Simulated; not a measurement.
**Geometry relaxation of Ti (part 1 of 2)**

The run: geometry relaxation of Ti (P6₃/mmc, 2 atoms in the cell). Method and program: DFT LDA, scalar-relativistic, plane waves, PAW, no spin polarisation.

The structure derives from an entry of the Crystallography Open Database. It belongs to a series of runs on one base structure; here: relaxed at 15 GPa. Figures and captions count atoms from 1; the log counts them from 0 in places.

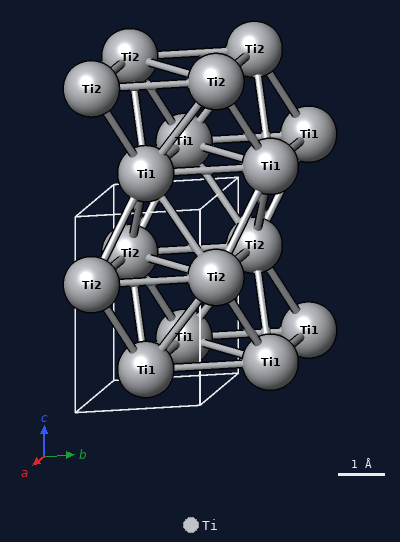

*The starting structure (ball-and-stick view of the cell of the calculation, repeated 2 × 2 × 2, seen slightly off an axis; atoms are numbered from 1 in the order of the input).*

Input file:
```yaml
crystal:
  lattice:
    - [2.8070705574, 0.0, 0.0]
    - [-1.4035352787, 2.4309944129, 0.0]
    - [0.0, 0.0, 4.4675849612]
  atoms:
    - { symbol: Ti, position: [0.3333333333, 0.6666666667, 0.25] }
    - { symbol: Ti, position: [0.6666666667, 0.3333333333, 0.75] }
basis:
  ecutwfc: 420
kpoints:
  mp_grid: { grid: [18, 18, 10] }
hamiltonian:
  xc: lda
scf:
  occupations: { method: fermi_dirac, width: 0.15 }
output:
  forces: true
  stress: true
  eigenvalues: true
relax:
  adjacent_minimum: "off"
  f_tol: 0.001
  max_steps: 60
  cell: { stress_tol: 0.02, p_target: 15.0 }
```

Run on 1 thread of Intel Xeon @ 2.70GHz, 189 GiB of memory available, shared host.

Run as:
```bash
dft run input.yaml --threads 1 --pin off --max-ram 3072MiB --backend cpu --events-out ev --progress --plain --runs-dir out
```

Log:
```
Engine: dft, x86_64-unknown-linux-gnu
Pseudopotentials: kind: paw
Pseudopotential: Ti, paw, valence charge 12, recommended cutoff 420 eV (normal), Ti.paw
Functional definition: SPW92
  exchange = slater_x
  correlation = pw_c
Crystal: 2 atoms, lattice volume = 30.487 Å³
Basis set: ecut = 420 eV, 603 PW (Γ)
Bands: 16, of which v1, the nominal top of the filled ones, is band 12 counted from 1 (11 counted from 0)
Symmetry: 24 space group operations
Space group: P63/mmc (ITA 194), of the structure as read, at distance tolerance 3.1e-5 Å
k-points: 222 of 3240
Non-local potential: Ti, projectors of the file, l = 0: 3, l = 1: 2, l = 2: 3, l = 3: 1
PAW form: soft (Blöchl's): semilocal exchange-correlation on the pseudo side does not see the compensation charge
PAW frozen core: Ti, regenerated for the run's functional, and the local potential with it (the file was generated under x = pbe(κ = 0.804, μ = 0.2195149727645171), c = pbe(β = 0.06672455060314922))
PAW one-centre angular grid: Ti, 590 points (default); XC on 64 Gauss nodes
Initial density: superposition of atomic densities (neutral atoms: chi_scale 0, normalization atom), corrected by the library's trained network
Initial wavefunctions: pseudopotential atomic-orbital guess
Functional: x = slater, c = lda
SCF iter   1: F=—  HF=-4900.643284 eV  |F-HF|=—  |Δ(HF+E_count)|=         —  Δρ=5.84e-3  dr2=4.25e-3  ethr=1.77e-3  ⟨swp⟩=4.5  Hψ=32833  notcnv=0
automatic band count: the SCF goes on with 20 bands, as 16 were too few: the levels above may hold too much charge
preconditioner: auto → none  [metal: Δε(μ)=0.011 eV  Ē_g=4.683 eV  σ=0.150 eV  W_gap=0.02  n_scr=8 (ndim 8)  ℏωp=19.0 eV  f_vac=0.000  D(μ)=2.13/eV (n_scr^D=22)  sad-step TF]
SCF iter   2: F=—  HF=-4900.642099 eV  |F-HF|=—  |Δ(HF+E_count)|=   1.19e-3  Δρ=3.06e-3  dr2=1.13e-3  ethr=1.77e-5  ⟨swp⟩=1.0  Hψ=6216  notcnv=0
SCF iter   3: F=—  HF=-4900.641985 eV  |F-HF|=—  |Δ(HF+E_count)|=   1.14e-4  Δρ=2.45e-4  dr2=7.38e-6  ethr=4.70e-6  ⟨swp⟩=2.5  Hψ=6146  notcnv=0
SCF iter   4: F=—  HF=-4900.641986 eV  |F-HF|=—  |Δ(HF+E_count)|=   8.02e-7  Δρ=2.33e-5  dr2=1.22e-7  ethr=3.08e-8  ⟨swp⟩=2.5  Hψ=6605  notcnv=0
iter 5 did not close the SCF: its close was put off for the readings that it lacked (scf_convergence_deferred on its scf_iter line)
SCF iter   5: F=-4900.641986 eV  HF=-4900.641986 eV  |F-HF|=1.98e-9  |Δ(HF+E_count)|=   2.66e-8  Δρ=4.01e-6  dr2=3.58e-9  ethr=5.07e-10  ⟨swp⟩=2.9  Hψ=7095  notcnv=0
SCF iter   6: F=-4900.641986 eV  HF=-4900.641986 eV  |F-HF|=1.75e-10  |Δ(HF+E_count)|=  7.17e-10  Δρ=9.34e-7  dr2=1.78e-10  ethr=1.49e-11  ⟨swp⟩=1.9  Hψ=12787  notcnv=0
SCF 1 converged in 6 iterations: F = -4900.641986 eV  dr2 = 1.78e-10
  greatest PAW one-centre occupation: 0.999 electrons in one spin orbital (limit 2), on the Ti atom at site 1 (counted from 0), in its partial waves of l = 0
relax step   1: F+E_penalty+E_count = -4900.64198575 eV  Δ(F+E_penalty+E_count) = +0.000e0 eV  max|allowed force component| = 2.961e-16 eV/Å  Δτ_max = 0.0000 Å  P = +8.000 GPa  Ω = 30.487 Å³  (6 SCF iters, dr2 threshold 1.00e-7 eV, accepted)
Crystal: 2 atoms, lattice volume = 28.239 Å³
Basis set: ecut = 420 eV, 549 PW (Γ)
Bands: 20, of which v1, the nominal top of the filled ones, is band 12 counted from 1 (11 counted from 0)
Initial density: handed on by an earlier stage of this run
Initial wavefunctions: those handed on with the density
iter 1 solved again at ethr=3.98e-6 eV; its pass at ethr=3.10e-3 eV (dr2=9.55e-4 eV) is discarded
SCF iter   1: F=—  HF=-4900.442307 eV  |F-HF|=—  |Δ(HF+E_count)|=         —  Δρ=2.21e-3  dr2=9.51e-4  ethr=3.98e-6  ⟨swp⟩=1.0  Hψ=25083  notcnv=0
preconditioner: auto → none  [metal: Δε(μ)=0.003 eV  Ē_g=5.035 eV  σ=0.150 eV  W_gap=0.00  n_scr=2 (ndim 8)  ℏωp=19.8 eV  f_vac=0.000  D(μ)=1.99/eV (n_scr^D=22)]
SCF iter   2: F=—  HF=-4900.442902 eV  |F-HF|=—  |Δ(HF+E_count)|=   5.95e-4  Δρ=9.43e-4  dr2=1.03e-4  ethr=3.96e-6  ⟨swp⟩=2.0  Hψ=5251  notcnv=0
SCF iter   3: F=—  HF=-4900.443200 eV  |F-HF|=—  |Δ(HF+E_count)|=   2.98e-4  Δρ=7.74e-5  dr2=7.78e-7  ethr=4.28e-7  ⟨swp⟩=2.1  Hψ=5573  notcnv=0
iter 4 did not close the SCF: its close was put off for the readings that it lacked (scf_convergence_deferred on its scf_iter line)
SCF iter   4: F=-4900.443204 eV  HF=-4900.443205 eV  |F-HF|=8.24e-8  |Δ(HF+E_count)|=   4.20e-6  Δρ=2.09e-5  dr2=1.16e-7  ethr=3.24e-9  ⟨swp⟩=2.0  Hψ=7642  notcnv=0
iter 5 did not close the SCF: its close was put off for the readings that it lacked (scf_convergence_deferred on its scf_iter line)
SCF iter   5: F=-4900.443204 eV  HF=-4900.443204 eV  |F-HF|=1.19e-10  |Δ(HF+E_count)|=   5.08e-8  Δρ=6.39e-7  dr2=3.54e-11  ethr=4.85e-10  ⟨swp⟩=2.0  Hψ=5248  notcnv=0
SCF iter   6: F=-4900.443204 eV  HF=-4900.443204 eV  |F-HF|=4.55e-12  |Δ(HF+E_count)|=  8.00e-11  Δρ=1.75e-7  dr2=4.76e-12  ethr=1.00e-12  ⟨swp⟩=1.0  Hψ=12783  notcnv=0
SCF 2 converged in 6 iterations: F = -4900.443204 eV  dr2 = 4.76e-12
relax step   2: F+E_penalty+E_count = -4900.44320449 eV  Δ(F+E_penalty+E_count) = +1.988e-1 eV  max|allowed force component| = 2.220e-16 eV/Å  Δτ_max = 0.0000 Å  P = +21.092 GPa  Ω = 28.239 Å³  energy of the carried Pulay correction = +5.692e-4 eV  (6 SCF iters, dr2 threshold 2.00e-7 eV, accepted)
Crystal: 2 atoms, lattice volume = 29.242 Å³
Basis set: ecut = 420 eV, 579 PW (Γ)
iter 1 solved again at ethr=6.07e-7 eV; its pass at ethr=3.10e-3 eV (dr2=1.46e-4 eV) is discarded
SCF iter   1: F=—  HF=-4900.554411 eV  |F-HF|=—  |Δ(HF+E_count)|=         —  Δρ=9.53e-4  dr2=1.70e-4  ethr=6.07e-7  ⟨swp⟩=2.0  Hψ=23268  notcnv=0
preconditioner: auto → none  [metal: Δε(μ)=0.004 eV  Ē_g=4.853 eV  σ=0.150 eV  W_gap=0.01  n_scr=8 (ndim 8)  ℏωp=19.4 eV  f_vac=0.000  D(μ)=2.07/eV (n_scr^D=22)]
SCF iter   2: F=—  HF=-4900.554562 eV  |F-HF|=—  |Δ(HF+E_count)|=   1.51e-4  Δρ=4.24e-4  dr2=2.06e-5  ethr=6.07e-7  ⟨swp⟩=2.0  Hψ=5250  notcnv=0
SCF iter   3: F=—  HF=-4900.554631 eV  |F-HF|=—  |Δ(HF+E_count)|=   6.90e-5  Δρ=3.80e-5  dr2=2.39e-7  ethr=8.59e-8  ⟨swp⟩=2.1  Hψ=5693  notcnv=0
iter 4 did not close the SCF: its close was put off for the readings that it lacked (scf_convergence_deferred on its scf_iter line)
SCF iter   4: F=-4900.554631 eV  HF=-4900.554631 eV  |F-HF|=1.72e-8  |Δ(HF+E_count)|=   4.24e-7  Δρ=9.11e-6  dr2=2.35e-8  ethr=9.98e-10  ⟨swp⟩=2.0  Hψ=7659  notcnv=0
iter 5 did not close the SCF: its close was put off for the readings that it lacked (scf_convergence_deferred on its scf_iter line)
SCF iter   5: F=-4900.554631 eV  HF=-4900.554631 eV  |F-HF|=3.27e-11  |Δ(HF+E_count)|=   1.03e-8  Δρ=3.36e-7  dr2=1.05e-11  ethr=9.81e-11  ⟨swp⟩=2.0  Hψ=5260  notcnv=0
SCF iter   6: F=-4900.554631 eV  HF=-4900.554631 eV  |F-HF|=1.82e-12  |Δ(HF+E_count)|=  1.82e-11  Δρ=7.25e-8  dr2=7.76e-13  ethr=1.00e-12  ⟨swp⟩=1.0  Hψ=9784  notcnv=0
SCF 3 converged in 6 iterations: F = -4900.554631 eV  dr2 = 7.76e-13
relax step   3: F+E_penalty+E_count = -4900.55463141 eV  Δ(F+E_penalty+E_count) = -1.114e-1 eV  max|allowed force component| = 2.683e-16 eV/Å  Δτ_max = 0.0000 Å  P = +14.755 GPa  Ω = 29.242 Å³  energy of the carried Pulay correction = +3.101e-4 eV  (6 SCF iters, dr2 threshold 2.00e-7 eV, accepted)
Crystal: 2 atoms, lattice volume = 29.202 Å³
iter 1 solved again at ethr=9.33e-10 eV; its pass at ethr=3.10e-3 eV (dr2=2.24e-7 eV) is discarded
SCF iter   1: F=—  HF=-4900.550920 eV  |F-HF|=—  |Δ(HF+E_count)|=         —  Δρ=3.92e-5  dr2=3.09e-7  ethr=9.33e-10  ⟨swp⟩=2.0  Hψ=21204  notcnv=0
preconditioner: auto → none  [metal: Δε(μ)=0.004 eV  Ē_g=4.865 eV  σ=0.150 eV  W_gap=0.01  n_scr=8 (ndim 8)  ℏωp=19.4 eV  f_vac=0.000  D(μ)=2.06/eV (n_scr^D=22)]
iter 2 did not close the SCF: its close was put off for the readings that it lacked (scf_convergence_deferred on its scf_iter line)
SCF iter   2: F=-4900.550920 eV  HF=-4900.550920 eV  |F-HF|=8.60e-8  |Δ(HF+E_count)|=   1.98e-7  Δρ=1.70e-5  dr2=3.42e-8  ethr=9.33e-10  ⟨swp⟩=2.1  Hψ=5520  notcnv=0
iter 3 did not close the SCF: its close was put off for the readings that it lacked (scf_convergence_deferred on its scf_iter line)
SCF iter   3: F=-4900.550920 eV  HF=-4900.550920 eV  |F-HF|=6.05e-10  |Δ(HF+E_count)|=   9.76e-8  Δρ=1.61e-6  dr2=4.10e-10  ethr=1.42e-10  ⟨swp⟩=2.1  Hψ=5580  notcnv=0
iter 4 did not close the SCF: its close was put off for the readings that it lacked (scf_convergence_deferred on its scf_iter line)
SCF iter   4: F=-4900.550920 eV  HF=-4900.550920 eV  |F-HF|=2.91e-11  |Δ(HF+E_count)|=   1.13e-9  Δρ=3.87e-7  dr2=4.30e-11  ethr=1.71e-12  ⟨swp⟩=2.0  Hψ=7640  notcnv=0
iter 5 did not close the SCF: its close was put off for the readings that it lacked (scf_convergence_deferred on its scf_iter line)
SCF iter   5: F=-4900.550920 eV  HF=-4900.550920 eV  |F-HF|=1.82e-12  |Δ(HF+E_count)|=  1.64e-11  Δρ=1.69e-8  dr2=3.83e-14  ethr=1.00e-12  ⟨swp⟩=1.0  Hψ=4440  notcnv=0
SCF iter   6: F=-4900.550920 eV  HF=-4900.550920 eV  |F-HF|=9.09e-13  |Δ(HF+E_count)|=  9.09e-13  Δρ=4.16e-9  dr2=2.29e-15  ethr=1.00e-12  ⟨swp⟩=1.0  Hψ=9768  notcnv=0
SCF 4 converged in 6 iterations: F = -4900.550920 eV  dr2 = 2.29e-15
relax step   4: F+E_penalty+E_count = -4900.55092027 eV  Δ(F+E_penalty+E_count) = +3.711e-3 eV  max|allowed force component| = 3.053e-16 eV/Å  Δτ_max = 0.0000 Å  P = +14.992 GPa  Ω = 29.202 Å³  energy of the carried Pulay correction = +3.203e-4 eV  (6 SCF iters, dr2 threshold 1.52e-7 eV, accepted)
Initial wavefunctions: pseudopotential atomic-orbital guess (no wavefunctions were taken with the density)
iter 1 solved again at ethr=3.75e-10 eV; its pass at ethr=3.10e-3 eV (dr2=9.01e-8 eV) is discarded
SCF iter   1: F=—  HF=-4900.550683 eV  |F-HF|=—  |Δ(HF+E_count)|=         —  Δρ=3.22e-5  dr2=3.02e-8  ethr=3.75e-10  ⟨swp⟩=3.0  Hψ=29800  notcnv=0
SCF iter   2: F=—  HF=-4900.550683 eV  |F-HF|=—  |Δ(HF+E_count)|=   6.50e-8  Δρ=1.70e-5  dr2=1.40e-8  ethr=1.26e-10  ⟨swp⟩=2.0  Hψ=7124  notcnv=0
SCF iter   3: F=—  HF=-4900.550683 eV  |F-HF|=—  |Δ(HF+E_count)|=   2.62e-8  Δρ=1.59e-6  dr2=6.30e-10  ethr=5.82e-11  ⟨swp⟩=2.0  Hψ=5073  notcnv=0
SCF iter   4: F=—  HF=-4900.550683 eV  |F-HF|=—  |Δ(HF+E_count)|=  2.53e-10  Δρ=1.94e-7  dr2=3.89e-12  ethr=2.62e-12  ⟨swp⟩=2.2  Hψ=6860  notcnv=0
iter 5 did not close the SCF: its close was put off for the readings that it lacked (scf_convergence_deferred on its scf_iter line)
SCF iter   5: F=-4900.550683 eV  HF=-4900.550683 eV  |F-HF|=9.09e-13  |Δ(HF+E_count)|=    0.00e0  Δρ=9.04e-9  dr2=1.48e-14  ethr=1.00e-12  ⟨swp⟩=1.0  Hψ=4440  notcnv=0
iter 6 did not close the SCF: its close was put off for the readings that it lacked (scf_convergence_deferred on its scf_iter line)
SCF iter   6: F=-4900.550683 eV  HF=-4900.550683 eV  |F-HF|=9.09e-13  |Δ(HF+E_count)|=  9.09e-13  Δρ=1.95e-9  dr2=5.34e-16  ethr=1.00e-12  ⟨swp⟩=1.0  Hψ=4440  notcnv=0
iter 7 did not close the SCF: its close was put off for the readings that it lacked (scf_convergence_deferred on its scf_iter line)
SCF iter   7: F=-4900.550683 eV  HF=-4900.550683 eV  |F-HF|=9.09e-13  |Δ(HF+E_count)|=    0.00e0  Δρ=3.34e-10  dr2=9.01e-18  ethr=1.00e-12  ⟨swp⟩=1.0  Hψ=4440  notcnv=0
iter 8 did not close the SCF: its close was put off for the readings that it lacked (scf_convergence_deferred on its scf_iter line)
SCF iter   8: F=-4900.550683 eV  HF=-4900.550683 eV  |F-HF|=9.09e-13  |Δ(HF+E_count)|=  9.09e-13  Δρ=3.57e-11  dr2=1.95e-19  ethr=1.00e-12  ⟨swp⟩=1.0  Hψ=4440  notcnv=0
SCF iter   9: F=-4900.550683 eV  HF=-4900.550683 eV  |F-HF|=9.09e-13  |Δ(HF+E_count)|=  1.82e-12  Δρ=5.45e-12  dr2=4.66e-21  ethr=1.00e-12  ⟨swp⟩=1.0  Hψ=9768  notcnv=0
SCF 5 converged in 9 iterations: F = -4900.550683 eV  dr2 = 4.66e-21
relax step   5: F+E_penalty+E_count = -4900.55068343 eV  Δ(F+E_penalty+E_count) = +2.368e-4 eV  max|allowed force component| = 2.868e-16 eV/Å  Δτ_max = 0.0000 Å  P = +14.974 GPa  Ω = 29.202 Å³  stress off target by 2.88e-2 GPa  SCF on the basis re-selected at this cell (its energy is not comparable with the rows above)  (9 SCF iters)
basis re-selected at this cell: Δ(F+E_penalty+E_count) = +2.368e-4 eV, ΔP = -0.018 GPa vs the last step (what re-selecting the basis moved, of the pressure what is left beyond the Pulay correction that the steps carried, after the strain that the cell walked since its last selection, with what the two solves' SCF thresholds leave and, on support functions, any second-order correction that the steps lacked; it is no measure of the basis error at this ecutwfc). This SCF's stress stands 2.88e-2 GPa from its target on what of the cell is left free (relax.cell.stress_tol is 2.00e-2 GPa) and its largest allowed force component is 2.87e-16 eV/Å (relax.f_tol is 1.00e-3 eV/Å): not within both, so this SCF does not close the relaxation
Crystal: 2 atoms, lattice volume = 29.197 Å³
iter 1 solved again at ethr=1.13e-11 eV; its pass at ethr=3.10e-3 eV (dr2=2.71e-9 eV) is discarded
```
